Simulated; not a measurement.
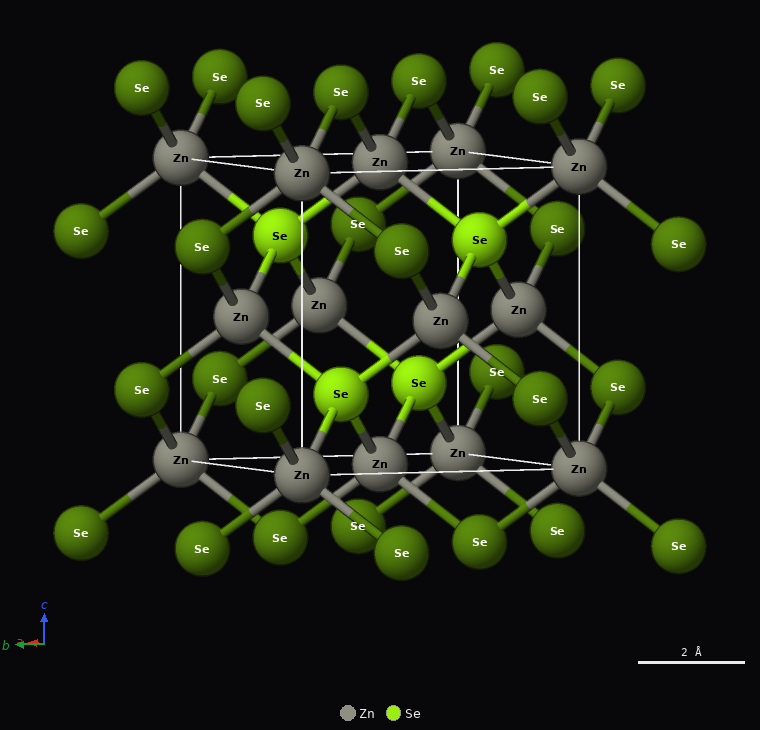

Figure 1. The input geometry (ball-and-stick view of the cell 4 times as large as that of the calculation, set on its symmetry axes, seen at an oblique angle; neighbours outside the cell are drawn fainter). Near neighbours in the crystal (not all of them lie inside the picture): Zn has 4 Se at 2.49 Å; Se has 4 Zn at 2.49 Å.

**Run report: ZnSe, single-point calculation**

ZnSe (2 atoms in the cell), computed with DFT, PBE, plane waves, PAW, no spin polarisation.

The structure derives from an entry of the Crystallography Open Database. The geometry comes from this level: r2SCAN (a point of a series of volumes). It belongs to a series of runs on one base structure; here: volume +4%.

What the program printed:
```
Warning: basis.ecutwfc = 260 eV is below the records' recommended 420 eV, and the density's cutoff is lower with it unless basis.ecutrho_ratio is high enough to keep the records' density cutoff: compare with a run at a higher cutoff
scf.n_extra_bands = 4 over 14 filled bands (N_el = 28.0): the run solves 18 bands
Engine: dft, aarch64-unknown-linux-gnu
Pseudopotentials: kind: paw
Pseudopotential: Zn, paw, valence charge 12, recommended cutoff 420 eV (normal), Zn.paw
Pseudopotential: Se, paw, valence charge 16, recommended cutoff 420 eV (normal), Se.paw
Functional definition: PBE
  parameter kappa = 0.804
  parameter beta = 0.06672455060314922
  exchange = pbe_x(kappa = kappa, mu = beta*pi^2/3)
  correlation = pbe_c(beta = beta)
Crystal: 2 atoms, lattice volume = 47.265 Å³
Basis set: ecut = 260 eV, 459 PW (Γ), exchange–correlation on 48×48×48 points (8 copies of the dense FFT grid, shifted against one another)
Bands: 18, of which v1, the nominal top of the filled ones, is band 14 counted from 1 (13 counted from 0)
Symmetry: 24 space group operations
Space group: F-43m (ITA 216), of the structure as read, at distance tolerance 3.6e-5 Å
k-points: 8 of 64 (time reversal used)
Non-local potential: Zn, projectors of the file, l = 0: 2, l = 1: 2, l = 2: 3, l = 3: 1
Non-local potential: Se, projectors of the file, l = 0: 2, l = 1: 2, l = 2: 3, l = 3: 1
PAW form: soft (Blöchl's): semilocal exchange-correlation on the pseudo side does not see the compensation charge
PAW one-centre angular grid: Zn, 590 points (default); XC on 64 Gauss nodes
PAW one-centre angular grid: Se, 590 points (default); XC on 64 Gauss nodes
Initial density: superposition of atomic densities (neutral atoms: chi_scale 0, normalization atom), corrected by the library's trained network
Initial wavefunctions: pseudopotential atomic-orbital guess
Functional: x = pbe(κ = 0.804, μ = 0.2195149727645171), c = pbe(β = 0.06672455060314922)
SCF iter   1: F=—  HF=-8788.613106 eV  |F-HF|=—  |Δ(HF+E_count)|=         —  Δρ=8.07e-3  dr2=1.42e-2  ethr=1.77e-3  ⟨swp⟩=5.4  Hψ=648  notcnv=0
preconditioner: auto → none  [insulator: Δε(μ)=1.121 eV  Ē_g=11.703 eV  σ=0.020 eV  W_gap=1.00  n_scr=14 (ndim 8)  ℏωp=22.9 eV  f_vac=0.135  D(μ)=0.00/eV (n_scr^D=0)  ε∞_Penn≈4.8]
SCF iter   2: F=—  HF=-8788.520953 eV  |F-HF|=—  |Δ(HF+E_count)|=   9.22e-2  Δρ=1.54e-2  dr2=6.66e-2  ethr=5.05e-5  ⟨swp⟩=2.1  Hψ=353  notcnv=0
SCF iter   3: F=—  HF=-8788.509024 eV  |F-HF|=—  |Δ(HF+E_count)|=   1.19e-2  Δρ=1.85e-3  dr2=1.97e-3  ethr=5.05e-5  ⟨swp⟩=2.0  Hψ=304  notcnv=0
SCF iter   4: F=—  HF=-8788.507027 eV  |F-HF|=—  |Δ(HF+E_count)|=   2.00e-3  Δρ=1.22e-3  dr2=6.04e-4  ethr=7.03e-6  ⟨swp⟩=2.0  Hψ=248  notcnv=0
SCF iter   5: F=—  HF=-8788.506861 eV  |F-HF|=—  |Δ(HF+E_count)|=   1.66e-4  Δρ=2.26e-4  dr2=1.64e-5  ethr=2.16e-6  ⟨swp⟩=2.6  Hψ=234  notcnv=0
SCF iter   6: F=—  HF=-8788.506876 eV  |F-HF|=—  |Δ(HF+E_count)|=   1.52e-5  Δρ=2.42e-5  dr2=1.20e-7  ethr=5.84e-8  ⟨swp⟩=2.4  Hψ=260  notcnv=0
SCF iter   7: F=-8788.506876 eV  HF=-8788.506876 eV  |F-HF|=1.31e-9  |Δ(HF+E_count)|=   5.81e-9  Δρ=3.09e-6  dr2=2.70e-9  ethr=3.57e-10  ⟨swp⟩=4.0  Hψ=414  notcnv=0
SCF 1 converged in 7 iterations: F = -8788.506876 eV  dr2 = 2.70e-9
  greatest PAW one-centre occupation: 0.999 electrons in one spin orbital (limit 2), on the Se atom at site 1 (counted from 0), in its partial waves of l = 2
```

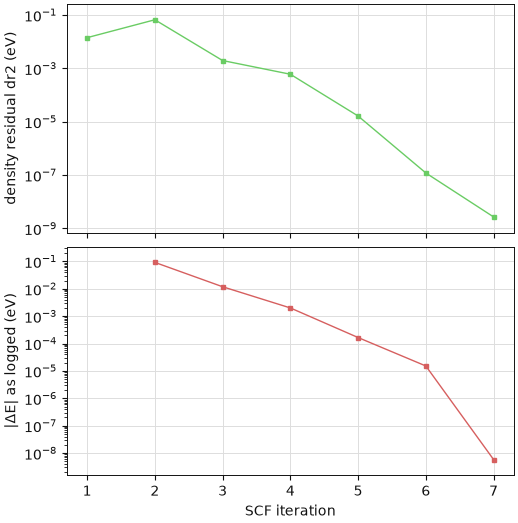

Figure 2. Convergence of the self-consistent field: density residual dr2 and size of the energy change against the SCF iteration. The residual comes down, with one marked jump up, by a factor of about 5, at step 2.

```
SCF converged after 7 iterations
Free energy (F): -8788.506876 eV
Harris-Foulkes:  -8788.506876 eV  (|F-HF|=1.31e-9)
Internal energy: -8788.506876 eV  (E = F + TS)
E sigma→0 (E₀):  -8788.506876 eV
Fermi energy:    6.832380 eV
--- Per-component energies (eV) ---
  E_band       = -403.955278
  E_kinetic    = 250.430823
  E_local      = -4458.379542  (includes V_loc(G=0)·N_el)
  E_nonlocal   = 38.303745
  E_hartree    = 2066.870557
  E_xc         = -240.805209
  E_vxc        = -149.326291  (∫ρ·V_xc dr)
  E_paw        = -3757.993027  (= ΣΔE_a)
  E_vpaw       = -218.697826  (= ΣTr[D̂ρ^β])
  E_aug_tail   = -0.028268  (compensation charges beyond the density's cutoff)
  E_ewald      = -2686.905954
  E_smearing   = -0.000000  (= −TS)
  E_closure    = -0.000000  (closes the sum)
  Σ components = -8788.506876   (vs F -8788.506876, Δ=0.00e0)
--- Forces (eV/Å), atoms counted from 1 ---
  atom   1  Zn     0.00000000     0.00000000     0.00000000
  atom   2  Se    -0.00000000     0.00000000    -0.00000000
  max |Σ_I F_I| component: 1.80e-16 eV/Å
--- Stress (GPa, compression-positive) ---
        0.054646      -0.000000      -0.000000
       -0.000000       0.054646       0.000000
       -0.000000       0.000000       0.054646
  P = ⅓ Tr σ = 0.0546 GPa (0.546 kbar)
--- Band table (eV; the first three rows and the last of 8) ---
  k-point 0: bands = ["-41.0418", "-41.0418", "-41.0418", "-41.0347", "-41.0347", "-6.7477", "-0.6967", "-0.6967", "-0.6967", "-0.3979", "-0.3979", "6.2319", "6.2319", "6.2319", "7.4109", "12.1314", "12.1314", "12.1314"]
  k-point 1: bands = ["-41.0416", "-41.0410", "-41.0410", "-41.0387", "-41.0387", "-6.4154", "-0.6548", "-0.6548", "-0.6095", "-0.4073", "-0.4073", "3.2639", "5.7930", "5.7930", "8.9246", "12.7388", "12.7388", "12.7467"]
  k-point 2: bands = ["-41.0489", "-41.0484", "-41.0484", "-41.0339", "-41.0339", "-6.0311", "-0.6431", "-0.6431", "-0.3819", "-0.3819", "-0.2697", "1.2915", "5.4276", "5.4276", "8.7527", "12.6983", "12.6983", "14.7231"]
  k-point 7: bands = ["-41.0375", "-41.0354", "-41.0353", "-41.0352", "-41.0314", "-5.7847", "-0.5776", "-0.5243", "-0.4236", "-0.4019", "-0.1139", "1.7673", "3.6202", "3.7845", "11.6752", "11.7569", "13.1808", "14.0378"]
```

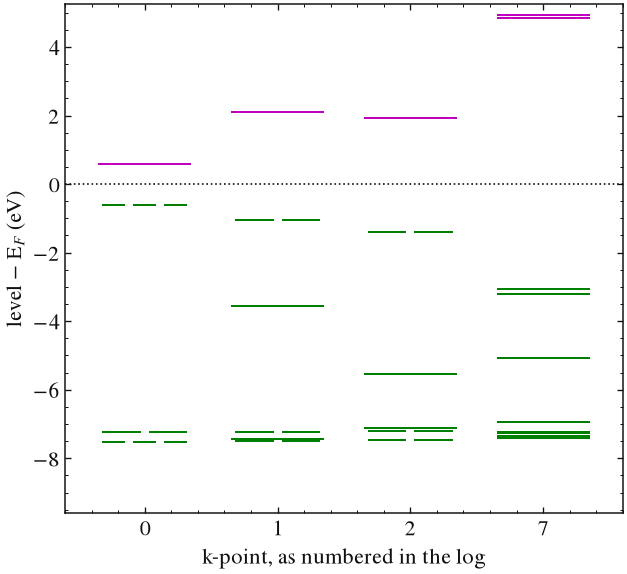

Figure 3. Kohn–Sham levels near the Fermi level (dotted) at the few k-points that the log prints; levels within 0.02 eV of each other stand side by side. Among these points the highest filled and lowest empty levels are 1.18 eV apart, which is the gap on the mesh.

The run was set up as follows.

Input file:
```yaml
crystal:
  lattice:
    - [0.0, 2.8696976995, 2.8696976995]
    - [2.8696976995, 0.0, 2.8696976995]
    - [2.8696976995, 2.8696976995, 0.0]
  atoms:
    - { symbol: Zn, position: [0.0, 0.0, 0.0] }
    - { symbol: Se, position: [0.25, 0.25, 0.25] }
kpoints:
  mp_grid: { grid: [4, 4, 4] }
hamiltonian:
  xc: pbe
scf:
  occupations: { method: fermi_dirac, width: 0.02 }
  n_extra_bands: 4
output:
  forces: true
  stress: true
  eigenvalues: true
basis:
  ecutwfc: 260
```

Run as:
```bash
dft run input.yaml --threads 2 --pin off --max-ram 2764MiB --backend cpu --events-out ev --progress --plain --runs-dir out
```

Key numbers:

| quantity | value |
| --- | --- |
| outcome | converged |
| space group (tolerance 0.01 Å) | F-43m (216) |
| electrons treated | 28 |
| free energy | −8788.5069 eV |
| Fermi energy | 6.832 eV |
| gap on the k-point mesh | 1.18 eV |
| pressure | 0.05 GPa |
| largest force (length of the vector) | under 0.001 eV/Å |
| hardware | 2 threads of Arm Neoverse V2, 24 GiB of memory available, shared host |
| peak memory | 0.27 GiB |

Remarks:

The program warns: the cutoff is below the recommended one.

Cost: the PBE single point behind this (2 atoms in its input) took 0.35 s (wall time) on 2 threads of Arm Neoverse V2. The machine was shared, so the time is rough. The program was a development build.
